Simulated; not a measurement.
## Run report: Al2Cu, single-point calculation

System: Al2Cu (I4/mcm, 12 atoms in the cell).
Method: DFT, PBEsol, plane waves, PAW, no spin polarisation.

The structure derives from a Materials Project entry. Figures and captions count atoms from 1; the log counts them from 0 in places.

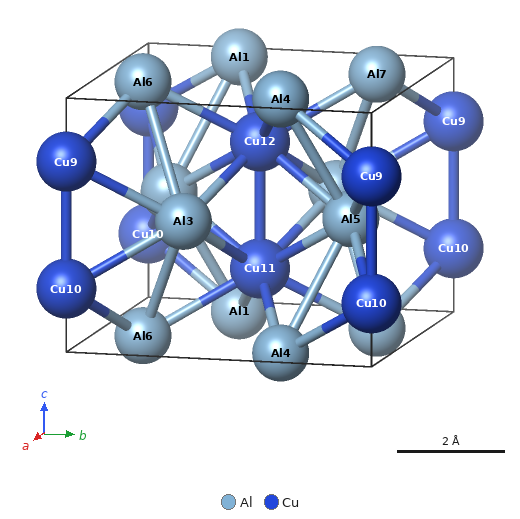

Fig. 1: The structure as given in the input (ball-and-stick view of the cell of the calculation, seen slightly off an axis; atoms are numbered from 1 in the order of the input).

Results in brief:

- outcome: converged
- space group (tolerance 0.01 Å): I4/mcm (140)
- electrons treated: 100
- free energy: −30553.5476 eV
- Fermi energy: 10.857 eV
- gap on the k-point mesh: none (metallic)
- pressure: 1.91 GPa
- largest force (length of the vector): 0.023 eV/Å
- hardware: 1 thread of Intel Xeon (Granite Rapids), 16 GiB of memory available, shared host
- wall time: 7 s
- peak memory: 0.56 GiB

Notes:

Settings chosen away from the usual ones: kpoints.mp_grid.shift set to [0.5, 0.5, 0.5].

The input:
```yaml
crystal:
  lattice:
    - [5.9324265392, 0.0, 0.0]
    - [0.0, 5.9324265392, 0.0]
    - [0.0, 0.0, 4.8478533755]
  atoms:
    - { symbol: Al, position: [0.159424442, 0.340575558, 0.0] }
    - { symbol: Al, position: [0.159424442, 0.659424442, 0.5] }
    - { symbol: Al, position: [0.840575558, 0.340575558, 0.5] }
    - { symbol: Al, position: [0.840575558, 0.659424442, 0.0] }
    - { symbol: Al, position: [0.659424442, 0.840575558, 0.5] }
    - { symbol: Al, position: [0.659424442, 0.159424442, 0.0] }
    - { symbol: Al, position: [0.340575558, 0.840575558, 0.0] }
    - { symbol: Al, position: [0.340575558, 0.159424442, 0.5] }
    - { symbol: Cu, position: [0.0, 0.0, 0.75] }
    - { symbol: Cu, position: [0.0, 0.0, 0.25] }
    - { symbol: Cu, position: [0.5, 0.5, 0.25] }
    - { symbol: Cu, position: [0.5, 0.5, 0.75] }
basis:
  ecutwfc: 420
kpoints:
  mp_grid: { grid: [6, 6, 8], shift: [0.5, 0.5, 0.5] }
hamiltonian:
  xc: pbesol
scf:
  occupations: { method: gaussian, width: 0.1 }
output:
  forces: true
  eigenvalues: true
  stress: true
```

Launch command:
```bash
dft run input.yaml --threads 1 --pin off --max-ram 2560MiB --backend cpu --events-out ev --progress --plain --runs-dir out
```

The program's output:
```
Engine: dft, x86_64-unknown-linux-gnu
Pseudopotentials: kind: paw
Pseudopotential: Al, paw, valence charge 3, recommended cutoff 420 eV (normal), Al.paw
Pseudopotential: Cu, paw, valence charge 19, recommended cutoff 420 eV (normal), Cu.paw
Functional definition: PBEsol
  exchange = pbesol_x
  correlation = pbesol_c
Crystal: 12 atoms, lattice volume = 170.614 Å³
Basis set: ecut = 420 eV, 3281 PW (Γ), exchange–correlation on 80×80×72 points (8 copies of the dense FFT grid, shifted against one another)
Bands: 62, of which v1, the nominal top of the filled ones, is band 50 counted from 1 (49 counted from 0)
Symmetry: 32 space group operations
Space group: I4/mcm (ITA 140), of the structure as read, at distance tolerance 5.5e-5 Å
k-points: 24 of 288
Non-local potential: Al, projectors of the file, l = 0: 2, l = 1: 2, l = 2: 1
Non-local potential: Cu, projectors of the file, l = 0: 3, l = 1: 2, l = 2: 3, l = 3: 1
PAW form: soft (Blöchl's): semilocal exchange-correlation on the pseudo side does not see the compensation charge
PAW frozen core: Al, regenerated for the run's functional, and the local potential with it (the file was generated under x = pbe(κ = 0.804, μ = 0.2195149727645171), c = pbe(β = 0.06672455060314922))
PAW frozen core: Cu, regenerated for the run's functional, and the local potential with it (the file was generated under x = pbe(κ = 0.804, μ = 0.2195149727645171), c = pbe(β = 0.06672455060314922))
PAW one-centre angular grid: Al, 110 points (default); XC on 64 Gauss nodes
PAW one-centre angular grid: Cu, 590 points (default); XC on 64 Gauss nodes
Initial density: superposition of atomic densities (neutral atoms: chi_scale 0, normalization atom), corrected by the library's trained network
Initial wavefunctions: pseudopotential atomic-orbital guess
Functional: x = pbesol(κ = 0.804, μ = 0.12345679012345678), c = pbesol(β = 0.046)
SCF iter   1: F=—  HF=-30553.558350 eV  |F-HF|=—  |Δ(HF+E_count)|=         —  Δρ=5.66e-3  dr2=2.74e-2  ethr=1.77e-3  ⟨swp⟩=6.8  Hψ=6219  notcnv=0  defer=5
preconditioner: auto → Kerker (q_TF=auto, 2.496 Å⁻¹)  [metal: Δε(μ)=0.020 eV  Ē_g=7.317 eV  σ=0.100 eV  W_gap=0.11  n_scr=46 (ndim 8)  ℏωp=23.4 eV  f_vac=0.000  D(μ)=4.76/eV (n_scr^D=30)]
SCF iter   2: F=—  HF=-30553.549751 eV  |F-HF|=—  |Δ(HF+E_count)|=   8.60e-3  Δρ=1.49e-3  dr2=9.37e-3  ethr=2.74e-5  ⟨swp⟩=2.2  Hψ=2714  notcnv=0  defer=12
SCF iter   3: F=—  HF=-30553.548480 eV  |F-HF|=—  |Δ(HF+E_count)|=   1.27e-3  Δρ=9.97e-4  dr2=3.63e-3  ethr=9.37e-6  ⟨swp⟩=1.1  Hψ=1381  notcnv=0  defer=12
SCF iter   4: F=—  HF=-30553.547435 eV  |F-HF|=—  |Δ(HF+E_count)|=   1.04e-3  Δρ=2.02e-4  dr2=5.06e-5  ethr=3.63e-6  ⟨swp⟩=2.0  Hψ=2182  notcnv=0  defer=12
SCF iter   5: F=—  HF=-30553.547623 eV  |F-HF|=—  |Δ(HF+E_count)|=   1.88e-4  Δρ=3.20e-5  dr2=2.39e-6  ethr=5.06e-8  ⟨swp⟩=2.1  Hψ=2002  notcnv=0  defer=12
SCF iter   6: F=—  HF=-30553.547622 eV  |F-HF|=—  |Δ(HF+E_count)|=   4.44e-7  Δρ=1.14e-5  dr2=1.71e-7  ethr=2.39e-9  ⟨swp⟩=2.0  Hψ=2191  notcnv=0  defer=12
SCF iter   7: F=-30553.547622 eV  HF=-30553.547622 eV  |F-HF|=3.59e-8  |Δ(HF+E_count)|=   1.89e-8  Δρ=3.86e-6  dr2=1.67e-8  ethr=1.00e-10  ⟨swp⟩=8.2  Hψ=5219  notcnv=0
SCF 1 converged in 7 iterations: F = -30553.547622 eV  dr2 = 1.67e-8
  greatest PAW one-centre occupation: 1.000 electrons in one spin orbital (limit 2), on the Cu atom at site 11 (counted from 0), in its partial waves of l = 0
```

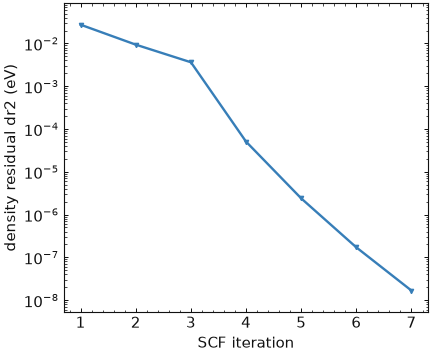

Fig. 2: Convergence of the self-consistent field: density residual dr2 against the SCF iteration. The residual falls at every step.

```
SCF converged after 7 iterations
Free energy (F): -30553.547622 eV
Harris-Foulkes:  -30553.547622 eV  (|F-HF|=3.59e-8)
Internal energy: -30553.523907 eV  (E = F + TS)
E sigma→0 (E₀):  -30553.535765 eV
Entropy (-TS):   -0.023715 eV (-1.976 meV/atom)
Fermi energy:    10.857037 eV
--- Per-component energies (eV) ---
  E_band       = -1818.447818
  E_kinetic    = 1392.037165
  E_local      = -24557.282577  (includes V_loc(G=0)·N_el)
  E_nonlocal   = 1625.701188
  E_hartree    = 11108.883812
  E_xc         = -679.735218
  E_vxc        = -706.010888  (∫ρ·V_xc dr)
  E_paw        = -10123.365257  (= ΣΔE_a)
  E_vpaw       = -1790.683166  (= ΣTr[D̂ρ^β])
  E_aug_tail   = 0.001155  (compensation charges beyond the density's cutoff)
  E_ewald      = -9320.742096
  E_core_change = 0.977921  (= ΣΔE_core)
  E_smearing   = -0.023715  (= −TS)
  E_closure    = -0.000000  (closes the sum)
  Σ components = -30553.547622   (vs F -30553.547622, Δ=0.00e0)
--- Forces (eV/Å), atoms counted from 1 ---
  atom   1  Al     0.01636701    -0.01636701    -0.00000000
  atom   2  Al     0.01636701     0.01636701     0.00000000
  atom   3  Al    -0.01636701    -0.01636701    -0.00000000
  atom   4  Al    -0.01636701     0.01636701     0.00000000
  atom   5  Al     0.01636701    -0.01636701    -0.00000000
  atom   6  Al     0.01636701     0.01636701     0.00000000
  atom   7  Al    -0.01636701    -0.01636701    -0.00000000
  atom   8  Al    -0.01636701     0.01636701     0.00000000
  atom   9  Cu     0.00000000     0.00000000     0.00000000
  atom  10  Cu    -0.00000000     0.00000000    -0.00000000
  atom  11  Cu     0.00000000     0.00000000     0.00000000
  atom  12  Cu    -0.00000000     0.00000000    -0.00000000
  max |Σ_I F_I| component: 1.57e-17 eV/Å
--- Stress (GPa, compression-positive) ---
        2.342745       0.000000      -0.000000
        0.000000       2.342745      -0.000000
       -0.000000      -0.000000       1.059339
  P = ⅓ Tr σ = 1.9149 GPa (19.149 kbar)
--- Band table (eV; the first three rows and the last of 24) ---
  k-point 0: bands = ["-102.6471", "-102.6471", "-102.6376", "-102.6376", "-60.1769", "-60.1769", "-60.1769", "-60.1769", "-60.1676", "-60.1675", "-60.1675", "-60.1675", "-60.1573", "-60.1573", "-60.0561", "-60.0561", "-0.1088", "3.2249", "3.3552", "4.4847", "4.4984", "5.0101", "5.3278", "5.5322", "5.5681", "5.6084", "5.8444", "5.9044", "6.4093", "6.4360", "6.5165", "6.5984", "6.6366", "6.6519", "6.9541", "6.9558", "7.2213", "7.3127", "7.4830", "7.5325", "7.5523", "7.5767", "7.6470", "8.0916", "8.9190", "9.0901", "9.1391", "9.3741", "9.6541", "10.0892", "10.8497", "11.5168", "12.4730", "12.5523", "12.8089", "13.0607", "13.3202", "13.6659", "14.5734", "15.2293", "15.6044", "15.7872"]
  k-point 1: bands = ["-102.6464", "-102.6463", "-102.6383", "-102.6383", "-60.1762", "-60.1762", "-60.1761", "-60.1761", "-60.1683", "-60.1683", "-60.1682", "-60.1682", "-60.1496", "-60.1496", "-60.0638", "-60.0638", "0.0920", "3.4236", "3.5211", "3.8911", "4.6262", "4.6645", "5.4245", "5.4596", "5.5089", "5.7532", "5.9462", "5.9733", "6.4324", "6.4720", "6.5144", "6.5484", "6.6739", "6.9169", "6.9217", "6.9559", "7.0512", "7.0909", "7.1634", "7.4818", "7.5366", "7.6389", "7.9516", "7.9595", "8.3891", "8.5340", "9.1668", "9.4071", "9.6051", "9.8247", "10.8936", "11.4480", "12.6415", "12.6795", "12.7345", "13.3260", "13.9311", "14.0362", "14.4913", "15.8036", "15.9686", "16.1646"]
  k-point 2: bands = ["-102.6450", "-102.6450", "-102.6397", "-102.6396", "-60.1749", "-60.1749", "-60.1748", "-60.1748", "-60.1696", "-60.1696", "-60.1696", "-60.1696", "-60.1354", "-60.1354", "-60.0781", "-60.0781", "0.4911", "2.8062", "3.8068", "3.8435", "4.8937", "4.9862", "5.2406", "5.3188", "5.6003", "6.0232", "6.0534", "6.0570", "6.1077", "6.3715", "6.5869", "6.6035", "6.6426", "6.7123", "6.7871", "6.8483", "6.8624", "6.8965", "6.9860", "7.2382", "7.4302", "7.5402", "7.7449", "7.8235", "8.3361", "8.4222", "8.7350", "9.1249", "9.9117", "10.3075", "11.1623", "11.3919", "11.5799", "11.8033", "13.0123", "14.3776", "14.8817", "15.6174", "16.0654", "16.2642", "16.3944", "17.5814"]
  k-point 23: bands = ["-102.6433", "-102.6433", "-102.6414", "-102.6414", "-60.1732", "-60.1732", "-60.1731", "-60.1731", "-60.1713", "-60.1713", "-60.1713", "-60.1713", "-60.1169", "-60.1168", "-60.0967", "-60.0967", "2.4403", "3.0352", "3.1549", "3.1758", "3.7197", "3.7875", "3.7962", "4.3603", "6.3575", "6.3663", "6.3751", "6.3769", "6.4406", "6.4918", "6.5673", "6.6338", "6.6488", "6.6580", "6.6602", "6.6758", "6.7281", "6.7506", "6.8360", "6.8955", "7.0117", "7.0920", "7.1141", "7.1375", "10.4936", "10.6047", "10.9747", "11.0176", "11.1708", "11.3923", "11.6657", "11.8863", "13.0275", "13.2044", "13.3208", "13.5325", "13.6277", "14.0038", "14.0853", "14.2723", "15.0106", "15.2082"]
```
